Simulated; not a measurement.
# Single-point calculation of Ni3Si

System: Ni3Si (Pm-3m, 16 atoms in the cell).
Method: DFT PBEsol, scalar-relativistic, plane waves, PAW, no spin polarisation.

The structure derives from an entry of the Crystallography Open Database. It belongs to a series of runs on one base structure; here: the relaxed cell repeated 4 times.

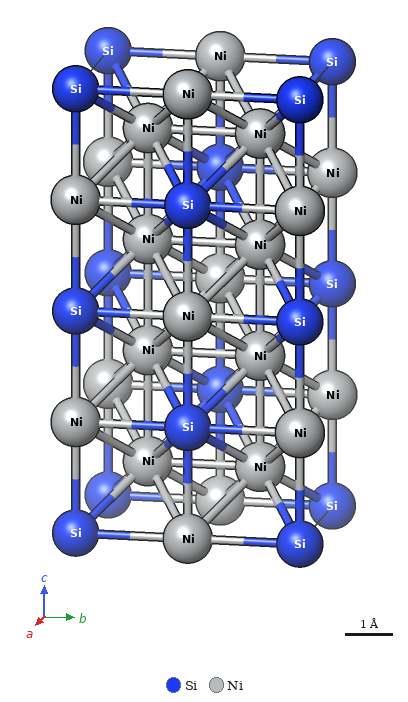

**Figure 1.** The structure (ball-and-stick view of the cell of the calculation, seen slightly off an axis). Near neighbours in the crystal (not all of them lie inside the picture): Si has 12 Ni at 2.45 Å; Ni has 8 Ni at 2.45 Å and 4 Si at 2.45 Å.

Input:
```yaml
crystal:
  lattice:
    - [0.0, 0.0, -3.4612457362]
    - [-3.4612457362, 3.4612457362, 0.0]
    - [6.9224914725, 6.9224914725, 0.0]
  atoms:
    - { symbol: Si, position: [0.0, 0.5, 0.25] }
    - { symbol: Si, position: [0.0, 0.0, 0.5] }
    - { symbol: Si, position: [0.0, 0.5, 0.75] }
    - { symbol: Si, position: [0.0, 0.0, 0.0] }
    - { symbol: Ni, position: [0.5, 0.25, 0.125] }
    - { symbol: Ni, position: [0.5, 0.75, 0.375] }
    - { symbol: Ni, position: [0.5, 0.25, 0.625] }
    - { symbol: Ni, position: [0.5, 0.75, 0.875] }
    - { symbol: Ni, position: [0.5, 0.25, 0.375] }
    - { symbol: Ni, position: [0.5, 0.75, 0.625] }
    - { symbol: Ni, position: [0.5, 0.25, 0.875] }
    - { symbol: Ni, position: [0.5, 0.75, 0.125] }
    - { symbol: Ni, position: [0.0, 0.0, 0.25] }
    - { symbol: Ni, position: [0.0, 0.5, 0.5] }
    - { symbol: Ni, position: [0.0, 0.0, 0.75] }
    - { symbol: Ni, position: [0.0, 0.5, 0.0] }
basis:
  ecutwfc: 420
kpoints:
  mp_grid: { grid: [13, 10, 5] }
hamiltonian:
  xc: pbesol
scf:
  occupations: { method: gaussian, width: 0.15 }
output:
  forces: true
  stress: true
  eigenvalues: true
  write_density: true
  write_potential: true
  elf: true
  volumetric_format: npy
```

Run as:
```bash
dft run input.yaml --threads 2 --pin off --max-ram 5120MiB --backend cpu --events-out ev --progress --plain --runs-dir out
```

Output:
```
Engine: dft, aarch64-unknown-linux-gnu
Pseudopotentials: kind: paw
Pseudopotential: Si, paw, valence charge 4, recommended cutoff 420 eV (normal), Si.paw
Pseudopotential: Ni, paw, valence charge 18, recommended cutoff 420 eV (normal), Ni.paw
Functional definition: PBEsol
  exchange = pbesol_x
  correlation = pbesol_c
Crystal: 16 atoms, lattice volume = 165.866 Å³
Basis set: ecut = 420 eV, 3207 PW (Γ), exchange–correlation on 48×72×144 points (8 copies of the dense FFT grid, shifted against one another)
Bands: 140, of which v1, the nominal top of the filled ones, is band 116 counted from 1 (115 counted from 0)
Symmetry: 32 space group operations
Space group: Pm-3m (ITA 221), of the structure as read, at distance tolerance 5.5e-5 Å
k-points: 126 of 650
Non-local potential: Si, projectors of the file, l = 0: 2, l = 1: 2, l = 2: 2
Non-local potential: Ni, projectors of the file, l = 0: 3, l = 1: 2, l = 2: 3, l = 3: 1
PAW form: soft (Blöchl's): semilocal exchange-correlation on the pseudo side does not see the compensation charge
PAW frozen core: Si, regenerated for the run's functional, and the local potential with it (the file was generated under x = pbe(κ = 0.804, μ = 0.2195149727645171), c = pbe(β = 0.06672455060314922))
PAW frozen core: Ni, regenerated for the run's functional, and the local potential with it (the file was generated under x = pbe(κ = 0.804, μ = 0.2195149727645171), c = pbe(β = 0.06672455060314922))
PAW one-centre angular grid: Si, 110 points (default); XC on 64 Gauss nodes
PAW one-centre angular grid: Ni, 590 points (default); XC on 64 Gauss nodes
Initial density: superposition of atomic densities (neutral atoms: chi_scale 0, normalization atom), corrected by the library's trained network
Initial wavefunctions: pseudopotential atomic-orbital guess
Functional: x = pbesol(κ = 0.804, μ = 0.12345679012345678), c = pbesol(β = 0.046)
SCF iter   1: F=—  HF=-72154.252461 eV  |F-HF|=—  |Δ(HF+E_count)|=         —  Δρ=2.15e-2  dr2=3.89e-1  ethr=1.77e-3  ⟨swp⟩=5.0  Hψ=60620  notcnv=0  defer=72
preconditioner: auto → Kerker (q_TF=auto, 2.885 Å⁻¹)  [metal: Δε(μ)=0.011 eV  Ē_g=7.603 eV  σ=0.150 eV  W_gap=0.04  n_scr=70 (ndim 8)  ℏωp=33.6 eV  f_vac=0.000  D(μ)=7.59/eV (n_scr^D=70)]
SCF iter   2: F=—  HF=-72154.176918 eV  |F-HF|=—  |Δ(HF+E_count)|=   7.55e-2  Δρ=4.97e-3  dr2=2.45e-2  ethr=1.68e-4  ⟨swp⟩=2.0  Hψ=33201  notcnv=0  defer=1722
SCF iter   3: F=—  HF=-72154.171222 eV  |F-HF|=—  |Δ(HF+E_count)|=   5.70e-3  Δρ=1.68e-3  dr2=4.37e-3  ethr=1.05e-5  ⟨swp⟩=2.0  Hψ=23479  notcnv=0  defer=1722
SCF iter   4: F=—  HF=-72154.169550 eV  |F-HF|=—  |Δ(HF+E_count)|=   1.67e-3  Δρ=5.18e-4  dr2=6.10e-4  ethr=1.88e-6  ⟨swp⟩=2.0  Hψ=23929  notcnv=0  defer=1722
SCF iter   5: F=—  HF=-72154.169418 eV  |F-HF|=—  |Δ(HF+E_count)|=   1.32e-4  Δρ=8.14e-5  dr2=2.56e-5  ethr=2.63e-7  ⟨swp⟩=2.0  Hψ=23714  notcnv=0  defer=1722
SCF iter   6: F=—  HF=-72154.169398 eV  |F-HF|=—  |Δ(HF+E_count)|=   2.05e-5  Δρ=2.72e-5  dr2=7.11e-7  ethr=1.11e-8  ⟨swp⟩=2.0  Hψ=25394  notcnv=0  defer=1722
SCF iter   7: F=-72154.169398 eV  HF=-72154.169398 eV  |F-HF|=5.64e-8  |Δ(HF+E_count)|=   1.02e-7  Δρ=8.39e-6  dr2=7.47e-8  ethr=4.31e-11  ⟨swp⟩=13.4  Hψ=129440  notcnv=0
SCF 1 converged in 7 iterations: F = -72154.169398 eV  dr2 = 7.47e-8
  greatest PAW one-centre occupation: 1.001 electrons in one spin orbital (limit 2), on the Ni atom at site 11 (counted from 0), in its partial waves of l = 1
SCF converged after 7 iterations
Free energy (F): -72154.169398 eV
Harris-Foulkes:  -72154.169398 eV  (|F-HF|=5.64e-8)
Internal energy: -72154.086331 eV  (E = F + TS)
E sigma→0 (E₀):  -72154.127864 eV
Entropy (-TS):   -0.083067 eV (-5.192 meV/atom)
Fermi energy:    18.227867 eV
--- Per-component energies (eV) ---
  E_band       = -3223.888823
  E_kinetic    = 3600.627105
  E_local      = -45785.384602  (includes V_loc(G=0)·N_el)
  E_nonlocal   = 7733.906708
  E_hartree    = 19525.395163
  E_xc         = -1253.785682
  E_vxc        = -1527.725660  (∫ρ·V_xc dr)
  E_paw        = -21136.744706  (= ΣΔE_a)
  E_vpaw       = -6296.110872  (= ΣTr[D̂ρ^β])
  E_aug_tail   = 0.005856  (compensation charges beyond the density's cutoff)
  E_ewald      = -34840.599881
  E_core_change = 2.493709  (= ΣΔE_core)
  E_smearing   = -0.083067  (= −TS)
  E_closure    = 0.000000  (closes the sum)
  Σ components = -72154.169398   (vs F -72154.169398, Δ=0.00e0)
--- Forces (eV/Å), atoms counted from 1 ---
  atom   1  Si     0.00000000    -0.00000000    -0.00000000
  atom   2  Si     0.00000000     0.00000000     0.00000000
  atom   3  Si     0.00000000     0.00000000    -0.00000000
  atom   4  Si     0.00000000     0.00000000     0.00000000
  atom   5  Ni     0.00000000     0.00000000    -0.00000000
  atom   6  Ni    -0.00000000    -0.00000000     0.00000000
  atom   7  Ni     0.00000000     0.00000000     0.00000000
  atom   8  Ni    -0.00000000    -0.00000000     0.00000000
  atom   9  Ni     0.00000000    -0.00000000     0.00000000
  atom  10  Ni     0.00000000    -0.00000000    -0.00000000
  atom  11  Ni     0.00000000    -0.00000000     0.00000000
  atom  12  Ni     0.00000000    -0.00000000    -0.00000000
  atom  13  Ni    -0.00000000    -0.00000000     0.00000000
  atom  14  Ni     0.00000000    -0.00000000     0.00000000
  atom  15  Ni    -0.00000000     0.00000000     0.00000000
  atom  16  Ni     0.00000000    -0.00000000     0.00000000
  max |Σ_I F_I| component: 1.12e-28 eV/Å
--- Stress (GPa, compression-positive) ---
       -0.026030       0.000005      -0.000000
        0.000005      -0.026030       0.000000
       -0.000000       0.000000      -0.024849
  P = ⅓ Tr σ = -0.0256 GPa (-0.256 kbar)
--- Band table (eV; the first three rows and the last of 126) ---
  k-point 0: bands = ["-84.7526", "-84.7421", "-84.7421", "-84.7236", "-84.7236", "-84.7235", "-84.7164", "-84.7164", "-84.7123", "-84.7123", "-84.7093", "-84.7092", "-45.4071", "-45.3815", "-45.3815", "-45.3807", "-45.3807", "-45.3806", "-45.3562", "-45.3562", "-45.3433", "-45.3433", "-45.3331", "-45.3331", "-45.3285", "-45.3285", "-45.3263", "-45.3263", "-45.3192", "-45.3192", "-45.3122", "-45.3122", "-45.3122", "-45.2877", "-45.2877", "-45.2556", "-45.2496", "-45.1955", "-45.1955", "-45.1759", "-45.1529", "-45.1529", "-45.1355", "-45.1355", "-45.1353", "-45.1226", "-45.1226", "-45.1002", "5.9109", "7.3498", "7.3498", "9.6198", "11.7992", "11.7992", "12.6713", "12.6713", "12.7939", "12.7939", "13.0156", "13.8678", "13.8678", "13.9904", "14.0840", "14.0840", "14.2006", "14.2006", "14.3074", "14.4184", "14.4185", "14.4185", "14.6496", "14.6496", "15.0226", "15.0226", "15.1828", "15.3100", "15.3100", "15.3560", "15.3560", "15.8440", "15.8440", "15.9516", "15.9516", "16.0430", "16.0430", "16.5612", "16.5612", "16.5612", "16.5772", "16.6780", "16.6864", "16.6864", "16.7896", "16.7896", "16.8642", "16.8642", "17.0390", "17.0424", "17.0424", "17.1315", "17.1952", "17.2254", "17.2255", "17.2255", "17.2565", "17.2565", "17.3303", "17.3303", "17.5663", "17.5664", "17.6609", "17.6609", "17.8685", "17.8685", "17.9154", "18.2484", "18.2484", "18.2484", "18.8575", "18.8575", "18.9084", "18.9084", "20.7694", "20.7694", "22.7794", "22.7794", "23.3789", "24.0642", "24.2302", "24.2302", "24.6880", "24.6880", "24.6893", "25.9723", "25.9723", "27.1644", "27.1644", "27.4614", "27.4614", "27.4695"]
  k-point 1: bands = ["-84.7521", "-84.7456", "-84.7384", "-84.7269", "-84.7232", "-84.7205", "-84.7186", "-84.7142", "-84.7138", "-84.7112", "-84.7096", "-84.7093", "-45.4052", "-45.3861", "-45.3805", "-45.3796", "-45.3795", "-45.3783", "-45.3642", "-45.3519", "-45.3477", "-45.3371", "-45.3356", "-45.3297", "-45.3289", "-45.3280", "-45.3279", "-45.3259", "-45.3214", "-45.3171", "-45.3134", "-45.3126", "-45.3115", "-45.2975", "-45.2763", "-45.2524", "-45.2515", "-45.2135", "-45.1773", "-45.1746", "-45.1592", "-45.1470", "-45.1385", "-45.1361", "-45.1350", "-45.1273", "-45.1169", "-45.1016", "5.9718", "6.8535", "7.9149", "9.4686", "11.8140", "11.8456", "12.3575", "12.4758", "12.9437", "13.0339", "13.1205", "13.8150", "13.8787", "13.9577", "14.0013", "14.1374", "14.2501", "14.2647", "14.3620", "14.4069", "14.4148", "14.4449", "14.5074", "14.8168", "14.8185", "15.1690", "15.2282", "15.2505", "15.2604", "15.3298", "15.5466", "15.6443", "15.8831", "15.9536", "16.0125", "16.0952", "16.1871", "16.3931", "16.4131", "16.5718", "16.5946", "16.5974", "16.6251", "16.7161", "16.7220", "16.7651", "16.8659", "16.8823", "17.0298", "17.0549", "17.0808", "17.1406", "17.1706", "17.2070", "17.2140", "17.2467", "17.2919", "17.3059", "17.3195", "17.5157", "17.5715", "17.5795", "17.5912", "17.6872", "17.7139", "17.8885", "18.0013", "18.2326", "18.3400", "18.3724", "18.7938", "18.8896", "18.9085", "19.0376", "20.0092", "21.4128", "21.5754", "23.5446", "23.8000", "24.0586", "24.2771", "24.4525", "24.6389", "24.7253", "24.8110", "26.0490", "26.0739", "26.5206", "26.5496", "26.8258", "27.1546", "27.5563"]
  k-point 2: bands = ["-84.7507", "-84.7485", "-84.7345", "-84.7306", "-84.7222", "-84.7206", "-84.7179", "-84.7157", "-84.7122", "-84.7106", "-84.7103", "-84.7097", "-45.4000", "-45.3930", "-45.3800", "-45.3795", "-45.3762", "-45.3715", "-45.3710", "-45.3620", "-45.3396", "-45.3350", "-45.3330", "-45.3326", "-45.3324", "-45.3304", "-45.3249", "-45.3234", "-45.3220", "-45.3168", "-45.3151", "-45.3136", "-45.3091", "-45.3046", "-45.2655", "-45.2569", "-45.2433", "-45.2299", "-45.1709", "-45.1655", "-45.1607", "-45.1472", "-45.1421", "-45.1384", "-45.1335", "-45.1310", "-45.1109", "-45.1055", "6.1530", "6.4498", "8.5083", "9.0613", "11.8973", "11.9814", "12.0838", "12.1971", "13.0735", "13.0758", "13.4208", "13.6610", "13.9003", "13.9130", "14.0324", "14.0796", "14.3245", "14.3740", "14.3879", "14.4063", "14.4228", "14.4285", "14.5229", "14.6493", "14.9841", "15.1381", "15.1503", "15.1627", "15.3904", "15.4872", "15.4942", "15.7103", "15.7952", "15.9791", "16.0896", "16.1532", "16.1710", "16.3377", "16.3859", "16.3957", "16.4744", "16.6028", "16.6509", "16.6522", "16.7310", "16.7485", "16.8199", "16.9087", "16.9373", "16.9647", "16.9949", "17.0557", "17.2507", "17.3404", "17.3499", "17.3573", "17.3579", "17.3775", "17.3792", "17.4843", "17.5075", "17.5455", "17.6226", "17.6704", "17.6798", "17.8078", "18.1078", "18.1855", "18.5221", "18.6840", "18.7519", "18.9033", "18.9077", "19.3230", "19.4741", "20.2781", "22.3947", "23.1727", "23.9009", "24.1065", "24.3795", "24.5161", "24.9378", "25.1756", "25.5673", "25.7661", "25.9446", "26.2770", "26.2867", "26.5371", "26.6490", "27.4399"]
  k-point 125: bands = ["-84.7299", "-84.7299", "-84.7283", "-84.7283", "-84.7232", "-84.7232", "-84.7231", "-84.7231", "-84.7192", "-84.7192", "-84.7177", "-84.7177", "-45.4028", "-45.4028", "-45.3982", "-45.3982", "-45.3651", "-45.3651", "-45.3624", "-45.3624", "-45.3538", "-45.3538", "-45.3514", "-45.3514", "-45.3070", "-45.3070", "-45.3035", "-45.3035", "-45.3003", "-45.3003", "-45.2924", "-45.2924", "-45.2651", "-45.2651", "-45.2607", "-45.2607", "-45.2582", "-45.2582", "-45.2538", "-45.2538", "-45.1613", "-45.1613", "-45.1487", "-45.1487", "-45.1070", "-45.1070", "-45.1034", "-45.1034", "9.1945", "9.1945", "9.3530", "9.3530", "11.5979", "11.5979", "11.7132", "11.7132", "12.1811", "12.1811", "12.5369", "12.5369", "14.0263", "14.0263", "14.0502", "14.0502", "14.3567", "14.3567", "14.4268", "14.4268", "15.0227", "15.0227", "15.1499", "15.1499", "15.2630", "15.2630", "15.2811", "15.2811", "15.2898", "15.2898", "15.3314", "15.3314", "15.7626", "15.7626", "15.8288", "15.8288", "15.8462", "15.8462", "15.9405", "15.9405", "16.5239", "16.5239", "16.5333", "16.5333", "16.6520", "16.6520", "16.6623", "16.6623", "16.7834", "16.7834", "16.8846", "16.8846", "16.8948", "16.8948", "16.9849", "16.9849", "17.0135", "17.0135", "17.0395", "17.0395", "17.2600", "17.2600", "17.3195", "17.3195", "17.4451", "17.4451", "17.6670", "17.6670", "18.8860", "18.8860", "18.9362", "18.9362", "19.1066", "19.1066", "19.3035", "19.3035", "21.5511", "21.5511", "22.3987", "22.3987", "23.8653", "23.8653", "24.8512", "24.8512", "25.4107", "25.4107", "25.5301", "25.5301", "26.1624", "26.1624", "26.9328", "26.9328"]
```

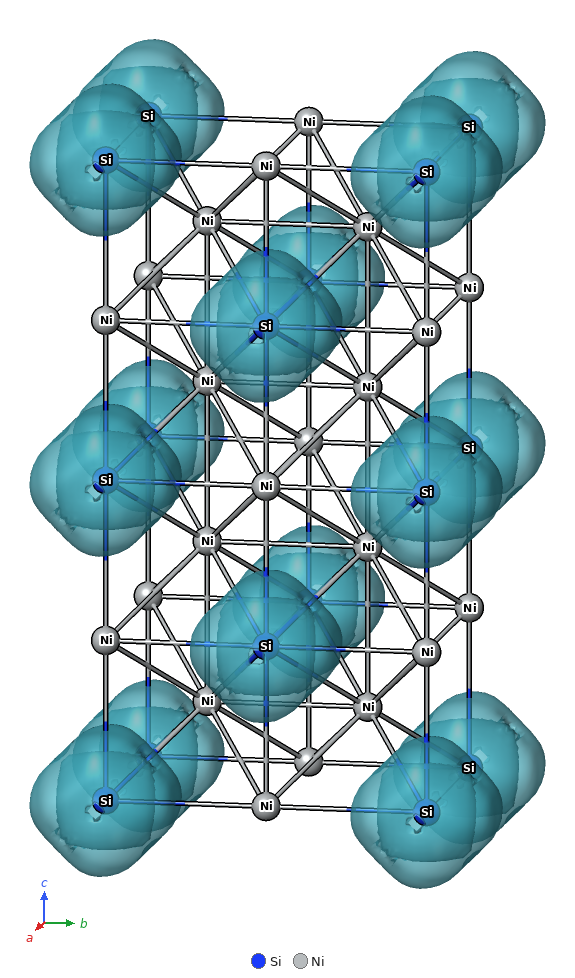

**Figure 2.** Isosurface of the electron localisation function at 0.55 (cyan), seen slightly off an axis. Only the valence region is drawn (cores and ρ < 0.01 e/Å³ removed). Sticks mark near contacts. The outline is the calculation cell. Values along the shortest contacts: Si–Ni (2.45 Å): the ELF is about 0.40 at the midpoint. Ni–Ni (2.45 Å): the ELF is about 0.25 at the midpoint; no shared electron pair. Core electrons are frozen (PAW), so the fields are smoothed inside the atomic spheres.

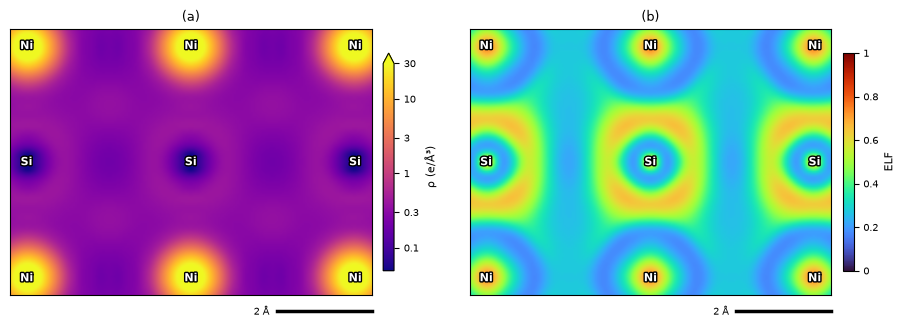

**Figure 3.** (a) valence pseudo-density; (b) electron localisation function on the (001) plane of the calculation cell. Si–Ni (2.45 Å): ρ is about 0.39 e/Å³ halfway; the ELF is about 0.40 at the midpoint. Away from the nuclei the density in this plane falls to 0.19 e/Å³ at its lowest. The strong features right at Ni lie inside the PAW spheres (semicore, d or f shells) and say nothing about bonding.

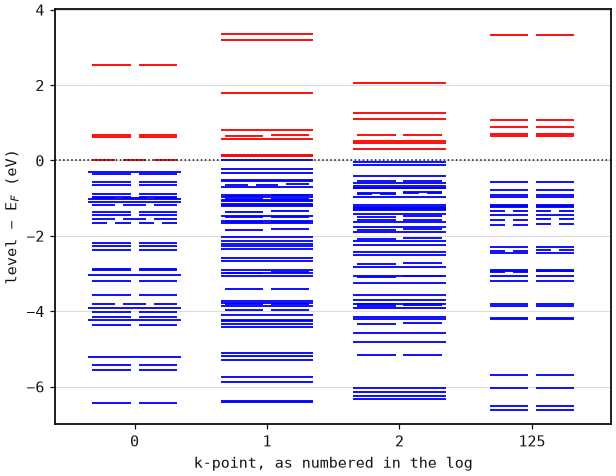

**Figure 4.** Kohn–Sham levels near the Fermi level (dotted) at the few k-points that the log prints; levels within 0.02 eV of each other stand side by side. The system is metallic on the full mesh.

Summary:

| quantity | value |
| --- | --- |
| outcome | converged |
| space group (tolerance 0.01 Å) | Pm-3m (221) |
| electrons treated | 232 |
| free energy | −72154.1694 eV |
| Fermi energy | 18.228 eV |
| gap on the k-point mesh | none (metallic) |
| pressure | −0.03 GPa |
| largest force (length of the vector) | under 0.001 eV/Å |
| hardware | 2 threads of Arm Neoverse V1, 24 GiB of memory available, shared host |
| wall time | 2.7 min (CPU time 5.3 min) |
| peak memory | 2 GiB |

Remarks:

The run has no spin polarisation, so a magnetic state may lie lower.
